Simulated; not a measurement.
**Sr8Ti8O21: geometry relaxation (part 1 of 4)**

The run: geometry relaxation of Sr8Ti8O21 (defect cell, 37 atoms in the cell). Method and program: DFT PBE, scalar-relativistic, plane waves, PAW, spin-polarised.

The structure derives from a Materials Project entry. Figures and captions count atoms from 1; the log counts them from 0 in places.

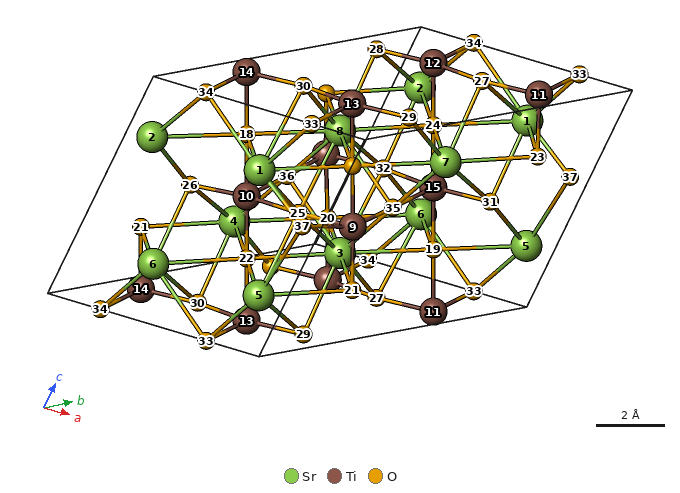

The input geometry (ball-and-stick view of the cell of the calculation, seen at an oblique angle; atoms are numbered from 1 in the order of the input). An atom can appear more than once, as a periodic image.

## Input
```yaml
crystal:
  lattice:
    - [0.0, 0.0, -7.880074]
    - [7.81546, 0.0, -3.940037]
    - [0.0, -7.950674, -3.940037]
  atoms:
    - { symbol: Sr, position: [0.6304504414, -0.0026996909, 0.7525302816], spin: 0.5 }
    - { symbol: Sr, position: [0.1201359418, -0.0024849467, 0.756361066] }
    - { symbol: Sr, position: [0.623248, 0.5, 0.253504] }
    - { symbol: Sr, position: [0.123248, 0.5, 0.253504] }
    - { symbol: Sr, position: [0.8769450822, -0.001612769, 0.2470171575] }
    - { symbol: Sr, position: [0.376752, 0.0, 0.246496] }
    - { symbol: Sr, position: [0.876752, 0.5, 0.746496] }
    - { symbol: Sr, position: [0.376752, 0.5, 0.746496] }
    - { symbol: Ti, position: [0.869560338, 0.2543477958, 0.5031844613], spin: 0.5 }
    - { symbol: Ti, position: [0.3748, 0.250399, 0.5] }
    - { symbol: Ti, position: [0.8748, 0.750399, 0.0] }
    - { symbol: Ti, position: [0.3748, 0.750399, 0.0] }
    - { symbol: Ti, position: [0.6252, 0.249601, 0.0] }
    - { symbol: Ti, position: [0.1252, 0.249601, 0.0] }
    - { symbol: Ti, position: [0.6252, 0.749601, 0.5] }
    - { symbol: Ti, position: [0.118735106, 0.7455711298, 0.5064172754], spin: 0.5 }
    - { symbol: O, position: [0.7457887292, 0.255238246, 0.7467576947] }
    - { symbol: O, position: [0.25, 0.25, 0.75] }
    - { symbol: O, position: [0.75, 0.75, 0.25] }
    - { symbol: O, position: [0.25, 0.75, 0.25] }
    - { symbol: O, position: [0.0, 0.25, 0.25] }
    - { symbol: O, position: [0.5, 0.25, 0.25] }
    - { symbol: O, position: [-0.0031294603, 0.7466472156, 0.7511429396] }
    - { symbol: O, position: [0.5, 0.75, 0.75] }
    - { symbol: O, position: [0.6428268845, 0.2295664905, 0.5062853328] }
    - { symbol: O, position: [0.1398928213, 0.2286287127, 0.48963064] }
    - { symbol: O, position: [0.637402, 0.725197, 0.0] }
    - { symbol: O, position: [0.137402, 0.725197, 0.0] }
    - { symbol: O, position: [0.862598, 0.274803, 0.0] }
    - { symbol: O, position: [0.362598, 0.274803, 0.0] }
    - { symbol: O, position: [0.8704671444, 0.7678649452, 0.5012188957] }
    - { symbol: O, position: [0.3576508006, 0.7733061185, 0.5039879557] }
    - { symbol: O, position: [0.75, 0.0, 0.0] }
    - { symbol: O, position: [0.25, 0.0, 0.0] }
    - { symbol: O, position: [0.75, 0.5, 0.5] }
    - { symbol: O, position: [0.25, 0.5, 0.5] }
    - { symbol: O, position: [0.920294698, -0.0033069144, 0.5782275127], spin: 0.5 }
magnetization:
  spin_polarized: true
basis:
  ecutwfc: 420
  fft_grid_basis: typed
kpoints:
  mp_grid: { grid: [2, 2, 2] }
hamiltonian:
  xc: pbe
  pseudopotentials: { kind: paw }
scf:
  occupations: { method: gaussian, width: 0.05 }
output:
  forces: true
  stress: false
  eigenvalues: false
  bader: false
  write_density: false
  volumetric_format: npy
  populations: true
relax:
  adjacent_minimum: "off"
  max_steps: 30
  f_tol: 0.05
```

Run as:
```bash
dft run input.yaml --threads 4 --pin off --max-ram 10240MiB --backend cpu --events-out ev --progress --plain --runs-dir out
```

## Output
```
settings of this run that can trade accuracy for cost: output.eigenvalues: false. Do not mix this run's numbers with those of runs without the same settings; the input reference describes each key
Engine: dft, x86_64-unknown-linux-gnu
Pseudopotentials: kind: paw
Pseudopotential: Sr, paw, valence charge 10, recommended cutoff 420 eV (normal), Sr.paw
Pseudopotential: Ti, paw, valence charge 12, recommended cutoff 420 eV (normal), Ti.paw
Pseudopotential: O, paw, valence charge 6, recommended cutoff 420 eV (normal), O.paw
Functional definition: PBE
  parameter kappa = 0.804
  parameter beta = 0.06672455060314922
  exchange = pbe_x(kappa = kappa, mu = beta*pi^2/3)
  correlation = pbe_c(beta = beta)
Crystal: 37 atoms, lattice volume = 489.653 Å³
Basis set: ecut = 420 eV, 9581 PW (Γ), exchange–correlation on 108×120×120 points (8 copies of the dense FFT grid, shifted against one another)
Bands: 189, of which v1, the nominal top of the filled ones, is band 151 counted from 1 (150 counted from 0)
Symmetry: 1 space group operations
Space group: P1 (ITA 1), of the structure as read, at distance tolerance 7.9e-5 Å
Magnetic group: BNS 1.1 (UNI 1), of the structure as read, at distance tolerance 7.9e-5 Å
k-points: 8
Non-local potential: Sr, projectors of the file, l = 0: 3, l = 1: 2, l = 2: 2
Non-local potential: Ti, projectors of the file, l = 0: 3, l = 1: 2, l = 2: 3, l = 3: 1
Non-local potential: O, projectors of the file, l = 0: 2, l = 1: 2, l = 2: 1
PAW form: soft (Blöchl's): semilocal exchange-correlation on the pseudo side does not see the compensation charge
PAW one-centre angular grid: Sr, 110 points (default); XC on 64 Gauss nodes
PAW one-centre angular grid: Ti, 590 points (default); XC on 64 Gauss nodes
PAW one-centre angular grid: O, 110 points (default); XC on 64 Gauss nodes
Initial density: superposition of atomic densities (chi_scale 0.1, normalization cell, long waves kept (reshape's long-wave potential 0.17 eV rms))
Starting moments: Σ|m| = 2 μB on 4 of 37 sites
Initial wavefunctions: pseudopotential atomic-orbital guess
Functional: x = pbe(κ = 0.804, μ = 0.2195149727645171), c = pbe(β = 0.06672455060314922)
SCF iter   1: F=—  HF=-60325.050303 eV  |F-HF|=—  |Δ(HF+E_count)|=         —  Δρ=3.19e-2 (↑3.19e-2 ↓2.90e-2)  dr2=2.12e1  dr2_m=3.24e-1  M=0.644 μB ∫|m|=0.859 μB  β_m=0.30  ethr=3.10e-3  ⟨swp⟩=6.6  Hψ=13948  notcnv=0  defer=115
Mixer restart at iter 1: flushing history
preconditioner: auto → Kerker (q_TF=auto, 2.517 Å⁻¹)  [metal: Δε(μ)=0.001 eV  Ē_g=12.138 eV  σ=0.050 eV  W_gap=0.02  n_scr=146 (ndim 8)  ℏωp=25.0 eV  f_vac=0.000  D(μ)=20.93/eV (n_scr^D=174)]
spin=Collinear: Kerker preconditioning applied to the charge; magnetization (m = ρ↑ − ρ↓) channel mixes plain (no charge-response kernel on spin).
SCF iter   2: F=—  HF=-60322.746880 eV  |F-HF|=—  |Δ(HF+E_count)|=    2.30e0  Δρ=2.02e-2 (↑2.02e-2 ↓1.93e-2)  dr2=9.77e0  dr2_m=2.03e-1  M=0.423 μB ∫|m|=0.668 μB  β_m=0.50  ethr=3.10e-3  ⟨swp⟩=2.1  Hψ=3673  notcnv=0  defer=466
SCF iter   3: F=—  HF=-60322.493504 eV  |F-HF|=—  |Δ(HF+E_count)|=   2.53e-1  Δρ=1.41e-2 (↑1.36e-2 ↓1.41e-2)  dr2=7.65e0  dr2_m=4.87e-2  M=0.610 μB ∫|m|=0.743 μB  β_m=0.53  ethr=3.10e-3  ⟨swp⟩=4.0  Hψ=5545  notcnv=0  defer=466
SCF iter   4: F=—  HF=-60322.427925 eV  |F-HF|=—  |Δ(HF+E_count)|=   6.56e-2  Δρ=7.31e-3 (↑7.31e-3 ↓6.70e-3)  dr2=1.60e0  dr2_m=4.20e-3  M=0.406 μB ∫|m|=0.514 μB  β_m=0.53  ethr=2.53e-3  ⟨swp⟩=2.8  Hψ=3540  notcnv=0  defer=489
SCF iter   5: F=—  HF=-60322.414378 eV  |F-HF|=—  |Δ(HF+E_count)|=   1.35e-2  Δρ=3.92e-3 (↑3.92e-3 ↓3.82e-3)  dr2=4.56e-1  dr2_m=2.14e-3  M=0.512 μB ∫|m|=0.579 μB  β_m=0.57  ethr=5.30e-4  ⟨swp⟩=3.1  Hψ=5708  notcnv=0  defer=490
SCF iter   6: F=—  HF=-60322.424835 eV  |F-HF|=—  |Δ(HF+E_count)|=   1.05e-2  Δρ=1.95e-3 (↑1.95e-3 ↓1.90e-3)  dr2=9.18e-2  dr2_m=2.51e-3  M=0.668 μB ∫|m|=0.711 μB  β_m=0.65  ethr=1.51e-4  ⟨swp⟩=3.2  Hψ=4415  notcnv=0  defer=474
SCF iter   7: F=—  HF=-60322.440932 eV  |F-HF|=—  |Δ(HF+E_count)|=         —  Δρ=2.20e-3 (↑1.76e-3 ↓2.20e-3)  dr2=1.34e-1  dr2_m=9.04e-3  M=1.095 μB ∫|m|=1.125 μB  β_m=0.65  ethr=3.04e-5  ⟨swp⟩=2.0  Hψ=4164  notcnv=0  defer=474
Mixer restart at iter 7: flushing history
SCF iter   8: F=—  HF=-60322.465354 eV  |F-HF|=—  |Δ(HF+E_count)|=   2.44e-2  Δρ=3.59e-3 (↑3.59e-3 ↓2.11e-3)  dr2=1.53e-1  dr2_m=1.82e-2  M=1.422 μB ∫|m|=1.460 μB  β_m=0.56  ethr=3.04e-5  ⟨swp⟩=2.1  Hψ=5056  notcnv=0  defer=474
SCF iter   9: F=—  HF=-60322.478046 eV  |F-HF|=—  |Δ(HF+E_count)|=   1.27e-2  Δρ=2.74e-3 (↑2.04e-3 ↓2.74e-3)  dr2=2.63e-1  dr2_m=1.06e-2  M=1.633 μB ∫|m|=1.675 μB  β_m=0.12  ethr=3.04e-5  ⟨swp⟩=2.4  Hψ=5763  notcnv=0  defer=456
SCF iter  10: F=—  HF=-60322.486820 eV  |F-HF|=—  |Δ(HF+E_count)|=   8.77e-3  Δρ=1.74e-3 (↑1.74e-3 ↓1.74e-3)  dr2=5.37e-2  dr2_m=1.05e-2  M=1.792 μB ∫|m|=1.850 μB  β_m=0.21  ethr=3.04e-5  ⟨swp⟩=2.1  Hψ=3219  notcnv=0  defer=456
SCF iter  11: F=—  HF=-60322.499414 eV  |F-HF|=—  |Δ(HF+E_count)|=   1.26e-2  Δρ=1.13e-3 (↑1.13e-3 ↓8.48e-4)  dr2=2.38e-2  dr2_m=2.95e-3  M=1.899 μB ∫|m|=1.992 μB  β_m=0.48  ethr=1.78e-5  ⟨swp⟩=2.9  Hψ=3686  notcnv=0  defer=451
SCF iter  12: F=—  HF=-60322.501163 eV  |F-HF|=—  |Δ(HF+E_count)|=   1.75e-3  Δρ=5.33e-4 (↑5.33e-4 ↓5.32e-4)  dr2=1.06e-2  dr2_m=7.53e-4  M=1.951 μB ∫|m|=2.072 μB  β_m=0.53  ethr=7.89e-6  ⟨swp⟩=2.1  Hψ=3638  notcnv=0  defer=450
SCF iter  13: F=—  HF=-60322.501235 eV  |F-HF|=—  |Δ(HF+E_count)|=         —  Δρ=3.79e-4 (↑3.79e-4 ↓3.58e-4)  dr2=3.17e-3  dr2_m=4.28e-4  M=1.995 μB ∫|m|=2.146 μB  β_m=0.53  ethr=3.51e-6  ⟨swp⟩=2.2  Hψ=4330  notcnv=0  defer=450
Mixer restart at iter 13: flushing history
SCF iter  14: F=—  HF=-60322.501552 eV  |F-HF|=—  |Δ(HF+E_count)|=   3.17e-4  Δρ=2.58e-4 (↑2.58e-4 ↓2.42e-4)  dr2=2.13e-3  dr2_m=1.82e-4  M=2.000 μB ∫|m|=2.156 μB  β_m=0.68  ethr=1.05e-6  ⟨swp⟩=2.1  Hψ=3147  notcnv=0  defer=449
SCF iter  15: F=—  HF=-60322.501719 eV  |F-HF|=—  |Δ(HF+E_count)|=   1.67e-4  Δρ=1.10e-4 (↑1.10e-4 ↓9.78e-5)  dr2=4.86e-4  dr2_m=1.23e-5  M=2.006 μB ∫|m|=2.174 μB  β_m=0.76  ethr=7.04e-7  ⟨swp⟩=2.4  Hψ=4080  notcnv=0  defer=449
SCF iter  16: F=—  HF=-60322.501708 eV  |F-HF|=—  |Δ(HF+E_count)|=   1.15e-5  Δρ=8.21e-5 (↑8.21e-5 ↓6.03e-5)  dr2=1.36e-4  dr2_m=6.24e-6  M=2.003 μB ∫|m|=2.176 μB  β_m=0.79  ethr=1.61e-7  ⟨swp⟩=2.6  Hψ=4133  notcnv=0  defer=449
SCF iter  17: F=—  HF=-60322.501715 eV  |F-HF|=—  |Δ(HF+E_count)|=   6.95e-6  Δρ=3.68e-5 (↑3.68e-5 ↓2.45e-5)  dr2=3.27e-5  dr2_m=1.80e-6  M=2.000 μB ∫|m|=2.174 μB  β_m=0.90  ethr=4.52e-8  ⟨swp⟩=2.2  Hψ=4364  notcnv=0  defer=449
SCF iter  18: F=—  HF=-60322.501726 eV  |F-HF|=—  |Δ(HF+E_count)|=   1.16e-5  Δρ=4.16e-5 (↑4.16e-5 ↓2.28e-5)  dr2=2.93e-5  dr2_m=1.21e-6  M=1.997 μB ∫|m|=2.171 μB  β_m=0.90  ethr=1.08e-8  ⟨swp⟩=2.1  Hψ=10116  notcnv=0
SCF iter  19: F=—  HF=-60322.501729 eV  |F-HF|=—  |Δ(HF+E_count)|=   2.57e-6  Δρ=1.89e-5 (↑1.89e-5 ↓1.34e-5)  dr2=6.45e-6  dr2_m=4.43e-7  M=1.995 μB ∫|m|=2.170 μB  β_m=0.95  ethr=9.70e-9  ⟨swp⟩=3.8  Hψ=7916  notcnv=0
SCF iter  20: F=-60322.501728 eV  HF=-60322.501732 eV  |F-HF|=3.96e-6  |Δ(HF+E_count)|=   3.57e-6  Δρ=1.74e-5 (↑1.74e-5 ↓1.17e-5)  dr2=5.48e-6  dr2_m=3.65e-7  M=1.994 μB ∫|m|=2.169 μB  ethr=2.13e-9  ⟨swp⟩=3.8  Hψ=6417  notcnv=0
SCF 1 converged in 20 iterations: F = -60322.501728 eV  dr2 = 5.48e-6
  greatest PAW one-centre occupation: 0.999 electrons in one spin orbital (limit 2), on the Ti atom at site 8 (counted from 0), in its partial waves of l = 0
relax step   1: F+E_penalty+E_count = -60322.50172827 eV  Δ(F+E_penalty+E_count) = +0.000e0 eV  max|allowed force component| = 3.764e0 eV/Å  Δτ_max = 0.0000 Å  (20 SCF iters, dr2 threshold 6.25e-5 eV, accepted)
Initial density: handed on by an earlier stage of this run
Starting moments: Σ|m| = 2 μB on 4 of 37 sites; this step starts from the density that it was given
Initial wavefunctions: those handed on with the density
iter 1 solved again at ethr=6.69e-5 eV; its pass at ethr=3.10e-3 eV (dr2=2.02e-1 eV) is discarded
```

Timing: the run behind this (37 atoms in its input) took 7 min (wall time) on 4 threads of AMD EPYC 7R13 (Zen 3), with a peak memory of 2.8 GiB. The host was shared, and the program was a development build.
